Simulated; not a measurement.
# Spin-resolved density of states of YMn₂Si₂

YMn₂Si₂ (space group I4/mmm, No. 139), with a = 3.924 Å and c = 10.457 Å. Calculated with the r²SCAN functional (a plane-wave cutoff of 500 eV and 14 × 14 × 14 k-points); the density of states was taken on 20 × 20 × 20 k-points. Moments: Mn 2.3 μB, all in one direction; whether another order lies lower isn't shown here.

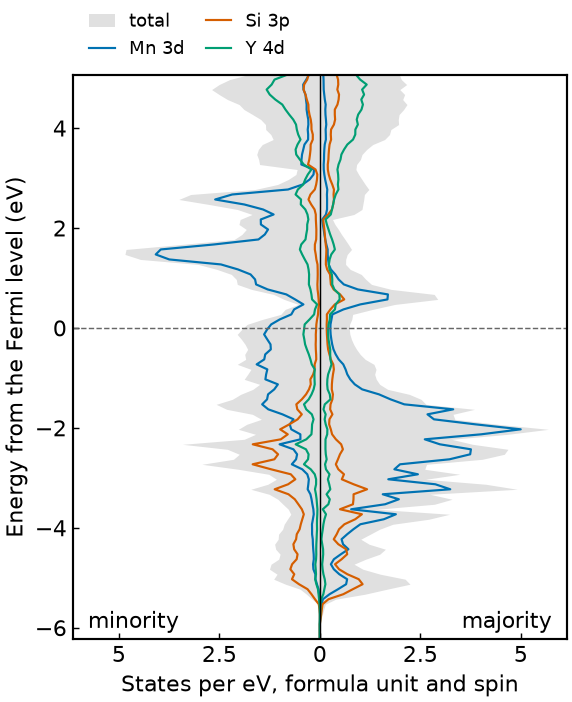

Filled majority states outnumber filled minority ones by 4.23 per formula unit: that is the net spin moment in μB. At the Fermi level the two spins have 0.73 (majority) and 1.9 (minority) states per eV and formula unit. Minority states prevail there. r²SCAN tends to exaggerate moments in metals, and gives one to some in which none is measured.

Run time: 87 s on 4 threads of Intel Xeon Platinum 8488C (Sapphire Rapids), shared host (SCF, bands and DOS, r2SCAN, spin-polarised, YMn2Si2, 5 atoms, k-mesh 14×14×14, cutoff 500 eV, dense mesh 20×20×20).
